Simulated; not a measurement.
# Single-point calculation, with input and output: Nb₂Pd

The run: single-point calculation of Nb₂Pd (Fmmm, 3 atoms in the cell). Method and program: DFT LDA, scalar-relativistic, plane waves, PAW, no spin polarisation.

The structure derives from a Materials Project entry. It belongs to a series of runs on one base structure; here: as before, with the keys of group disp set back to the reference's. Figures and captions count atoms from 1; the log counts them from 0 in places.

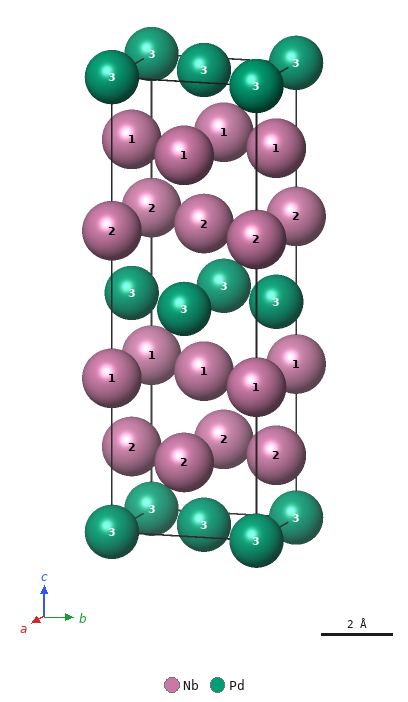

**Figure 1.** The structure as given in the input (spheres-only view of the cell 4 times as large as that of the calculation, set on its symmetry axes, seen slightly off an axis; atoms are numbered from 1 in the order of the input).

**Input file**
```yaml
crystal:
  lattice:
    - [0.0, 2.1453865249, 6.5379233844]
    - [1.8181406, 0.0, 6.5379233844]
    - [1.8181406, 2.1453865249, 0.0]
  atoms:
    - { symbol: Nb, position: [0.33767342, 0.33767342, 0.66232658] }
    - { symbol: Nb, position: [0.66232658, 0.66232658, 0.33767342] }
    - { symbol: Pd, position: [0.0, 0.0, 0.0] }
  symmetry: { detect: false }
basis:
  ecutwfc: 420
kpoints:
  mp_grid: { kspacing: 0.82 }
hamiltonian:
  xc: pw92
scf:
  occupations: { method: gaussian, width: 0.14 }
  max_iter: 89
output:
  forces: true
  stress: true
  eigenvalues: true
```

Hardware: 1 thread of an x86-64 CPU, shared host.

Run as:
```bash
dft run input.yaml --threads 1 --pin off --max-ram 1331MiB --backend cpu --events-out ev --progress --plain --runs-dir out
```

**Log**
```
basis.fft_grid_basis auto: the FFT boxes are laid along the combinations [[1, -1, 0], [0, 1, 0], [0, 0, 1]] of the cell's own vectors, 2.812, 6.786 and 2.812 Å long. The dense box has 20×48×20 points. Along the cell's own vectors, as sized, it would have 48×48×20, 2.40 times as many. basis.fft_grid_basis: typed keeps the cell's own vectors: state it where this run's energies or levels are differenced outside the engine with another run's, or held beside a run that keeps those vectors.
Engine: dft, x86_64-unknown-linux-gnu
Pseudopotentials: kind: paw
Pseudopotential: Nb, paw, valence charge 13, recommended cutoff 420 eV (normal), Nb.paw
Pseudopotential: Pd, paw, valence charge 18, recommended cutoff 420 eV (normal), Pd.paw
Functional definition: SPW92
  exchange = slater_x
  correlation = pw_c
Crystal: 3 atoms, lattice volume = 51.004 Å³
Basis set: ecut = 420 eV, 1001 PW (Γ), FFT grids on a1−a2, a2, a3
Bands: 27, of which v1, the nominal top of the filled ones, is band 22 counted from 1 (21 counted from 0)
Symmetry: 1 space group operations
k-points: 14 of 27 (time reversal used)
Non-local potential: Nb, projectors of the file, l = 0: 3, l = 1: 2, l = 2: 2, l = 3: 1
Non-local potential: Pd, projectors of the file, l = 0: 2, l = 1: 2, l = 2: 2, l = 3: 1
PAW form: soft (Blöchl's): semilocal exchange-correlation on the pseudo side does not see the compensation charge
PAW frozen core: Nb, regenerated for the run's functional, and the local potential with it (the file was generated under x = pbe(κ = 0.804, μ = 0.2195149727645171), c = pbe(β = 0.06672455060314922))
PAW frozen core: Pd, regenerated for the run's functional, and the local potential with it (the file was generated under x = pbe(κ = 0.804, μ = 0.2195149727645171), c = pbe(β = 0.06672455060314922))
PAW one-centre angular grid: Nb, 590 points (default); XC on 64 Gauss nodes
PAW one-centre angular grid: Pd, 590 points (default); XC on 64 Gauss nodes
Initial density: superposition of atomic densities (neutral atoms: chi_scale 0, normalization atom), corrected by the library's trained network
Initial wavefunctions: pseudopotential atomic-orbital guess
Functional: x = slater, c = lda
SCF iter   1: F=—  HF=-15731.077405 eV  |F-HF|=—  |Δ(HF+E_count)|=         —  Δρ=1.81e-2  dr2=5.75e-1  ethr=1.77e-3  ⟨swp⟩=5.1  Hψ=1432  notcnv=0
preconditioner: auto → Kerker (q_TF=auto, 2.662 Å⁻¹)  [metal: Δε(μ)=0.082 eV  Ē_g=4.958 eV  σ=0.140 eV  W_gap=0.32  n_scr=12 (ndim 8)  ℏωp=23.3 eV  f_vac=0.000  D(μ)=3.63/eV (n_scr^D=46)]
SCF iter   2: F=—  HF=-15731.013962 eV  |F-HF|=—  |Δ(HF+E_count)|=   6.34e-2  Δρ=1.05e-2  dr2=1.67e-1  ethr=1.31e-3  ⟨swp⟩=1.0  Hψ=490  notcnv=0  defer=2
SCF iter   3: F=—  HF=-15730.983066 eV  |F-HF|=—  |Δ(HF+E_count)|=   3.09e-2  Δρ=5.74e-3  dr2=7.38e-2  ethr=3.79e-4  ⟨swp⟩=2.1  Hψ=495  notcnv=0  defer=2
SCF iter   4: F=—  HF=-15730.971733 eV  |F-HF|=—  |Δ(HF+E_count)|=   1.13e-2  Δρ=2.01e-3  dr2=2.08e-3  ethr=1.68e-4  ⟨swp⟩=2.0  Hψ=442  notcnv=0  defer=2
SCF iter   5: F=—  HF=-15730.971124 eV  |F-HF|=—  |Δ(HF+E_count)|=   6.09e-4  Δρ=4.95e-4  dr2=3.00e-4  ethr=4.73e-6  ⟨swp⟩=2.0  Hψ=579  notcnv=0  defer=6
SCF iter   6: F=—  HF=-15730.971085 eV  |F-HF|=—  |Δ(HF+E_count)|=   3.88e-5  Δρ=1.15e-4  dr2=1.42e-5  ethr=6.81e-7  ⟨swp⟩=2.0  Hψ=490  notcnv=0  defer=6
SCF iter   7: F=—  HF=-15730.971093 eV  |F-HF|=—  |Δ(HF+E_count)|=   7.36e-6  Δρ=3.04e-5  dr2=7.74e-7  ethr=3.22e-8  ⟨swp⟩=1.4  Hψ=388  notcnv=0  defer=6
SCF iter   8: F=-15730.971092 eV  HF=-15730.971092 eV  |F-HF|=3.66e-9  |Δ(HF+E_count)|=   1.08e-7  Δρ=3.39e-6  dr2=6.56e-9  ethr=2.27e-10  ⟨swp⟩=6.3  Hψ=1442  notcnv=0
SCF 1 converged in 8 iterations: F = -15730.971092 eV  dr2 = 6.56e-9
  greatest PAW one-centre occupation: 0.998 electrons in one spin orbital (limit 2), on the Pd atom at site 2 (counted from 0), in its partial waves of l = 0
```

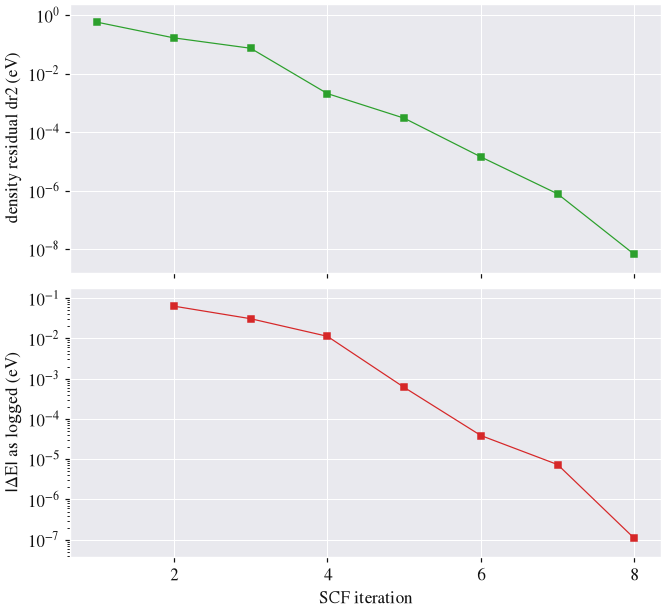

**Figure 2.** Convergence of the self-consistent field: density residual dr2 and size of the energy change against the SCF iteration. The residual falls at every step.

```
SCF converged after 8 iterations
Free energy (F): -15730.971092 eV
Harris-Foulkes:  -15730.971092 eV  (|F-HF|=3.66e-9)
Internal energy: -15730.934631 eV  (E = F + TS)
E sigma→0 (E₀):  -15730.952862 eV
Entropy (-TS):   -0.036462 eV (-12.154 meV/atom)
Fermi energy:    18.117265 eV
--- Per-component energies (eV) ---
  E_band       = -302.559968
  E_kinetic    = 1301.518291
  E_local      = -3559.808744  (includes V_loc(G=0)·N_el)
  E_nonlocal   = 469.259661
  E_hartree    = 1338.103374
  E_xc         = -516.732207
  E_vxc        = -636.833974  (∫ρ·V_xc dr)
  E_paw        = -9552.077527  (= ΣΔE_a)
  E_vpaw       = -552.899909  (= ΣTr[D̂ρ^β])
  E_aug_tail   = 0.000206  (compensation charges beyond the density's cutoff)
  E_ewald      = -5212.729807
  E_core_change = 1.532122  (= ΣΔE_core)
  E_smearing   = -0.036462  (= −TS)
  E_closure    = 0.000000  (closes the sum)
  Σ components = -15730.971092   (vs F -15730.971092, Δ=0.00e0)
--- Forces (eV/Å), atoms counted from 1 ---
  atom   1  Nb    -0.00000099     0.00000005     0.88505897
  atom   2  Nb     0.00000098    -0.00000007    -0.88505957
  atom   3  Pd    -0.00000001    -0.00000007    -0.00000032
  max |Σ_I F_I| component: 9.21e-7 eV/Å
--- Stress (GPa, compression-positive) ---
      -12.758909       0.000000      -0.000000
        0.000000     -17.914312      -0.000000
       -0.000000      -0.000000     -12.031244
  P = ⅓ Tr σ = -14.2348 GPa (-142.348 kbar)
--- Band table (eV; the first three rows and the last of 14) ---
  k-point 0: bands = ["-65.9220", "-36.4746", "-36.3614", "-31.8010", "-31.5912", "-31.5198", "-12.8123", "-12.1846", "-12.1470", "-11.9463", "-11.9462", "-11.8651", "11.6291", "13.5858", "14.0871", "14.2150", "15.5664", "15.7528", "16.4625", "16.9754", "16.9931", "17.2088", "18.8316", "19.0881", "20.2277", "20.7171", "21.7936"]
  k-point 1: bands = ["-65.9116", "-36.3482", "-36.2893", "-31.7906", "-31.6910", "-31.5421", "-12.8930", "-12.8772", "-12.4520", "-12.1964", "-11.9461", "-11.8819", "13.6797", "14.0105", "14.4852", "15.1069", "15.7963", "16.2226", "16.5011", "16.7872", "16.8923", "17.5002", "18.1590", "20.1963", "20.2953", "20.5372", "21.5801"]
  k-point 2: bands = ["-65.9116", "-36.3482", "-36.2893", "-31.7906", "-31.6910", "-31.5421", "-12.8930", "-12.8772", "-12.4520", "-12.1964", "-11.9461", "-11.8819", "13.6797", "14.0105", "14.4852", "15.1069", "15.7963", "16.2226", "16.5011", "16.7872", "16.8923", "17.5002", "18.1590", "20.1963", "20.2953", "20.5372", "21.5801"]
  k-point 13: bands = ["-65.9016", "-36.2592", "-36.1953", "-31.7778", "-31.6853", "-31.6606", "-12.8650", "-12.7290", "-12.6966", "-12.4795", "-12.4498", "-12.1317", "14.0895", "14.1815", "14.3713", "14.6669", "15.4532", "15.8865", "16.3989", "16.9184", "17.4366", "17.5348", "20.3549", "20.4476", "20.5313", "21.2631", "21.3795"]
```

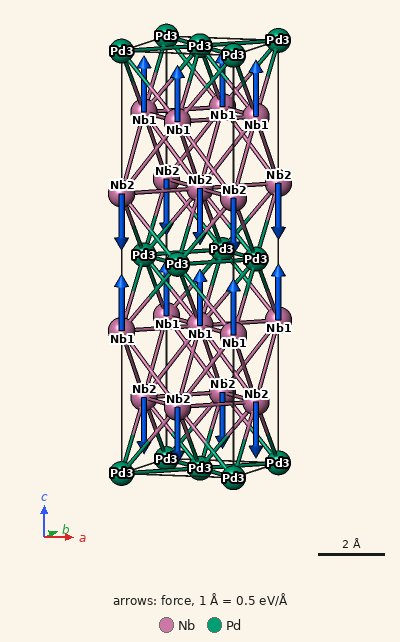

**Figure 3.** Forces on the atoms as blue arrows (ball-and-stick view of the cell 4 times as large as that of the calculation, set on its symmetry axes, seen slightly off an axis; atoms are numbered from 1 in the order of the input). The largest act on Nb1, Nb2 (0.89 eV/Å). The geometry is not a stationary point of this energy.

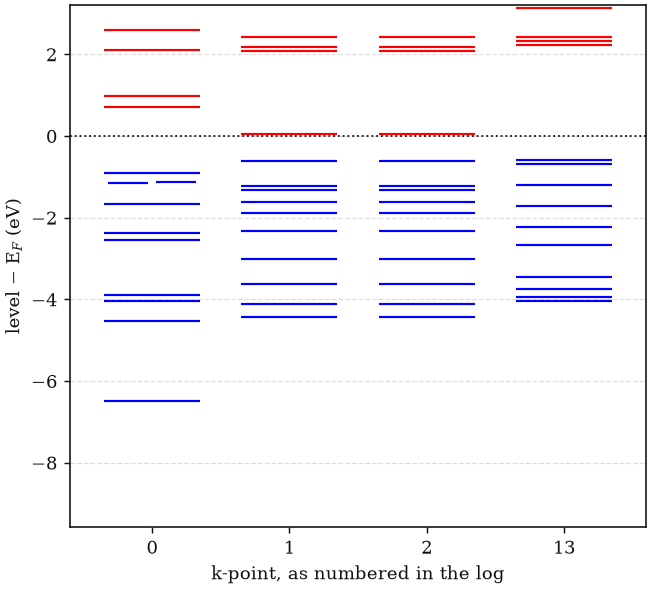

**Figure 4.** Kohn–Sham levels near the Fermi level (dotted) at the few k-points that the log prints; levels within 0.02 eV of each other stand side by side. The system is metallic on the full mesh.

**Key numbers**

| quantity | value |
| --- | --- |
| outcome | converged |
| space group (tolerance 0.01 Å) | Fmmm (69) |
| electrons treated | 44 |
| free energy | −15730.9711 eV |
| Fermi energy | 18.117 eV |
| gap on the k-point mesh | none (metallic) |
| pressure | −14.23 GPa |
| largest force (length of the vector) | 0.885 eV/Å |
| wall time | 2.8 s |
| peak memory | 0.32 GiB |

**Notes**

The cell is under a tension of 14.2 GPa at this level, so it is not at its equilibrium volume.
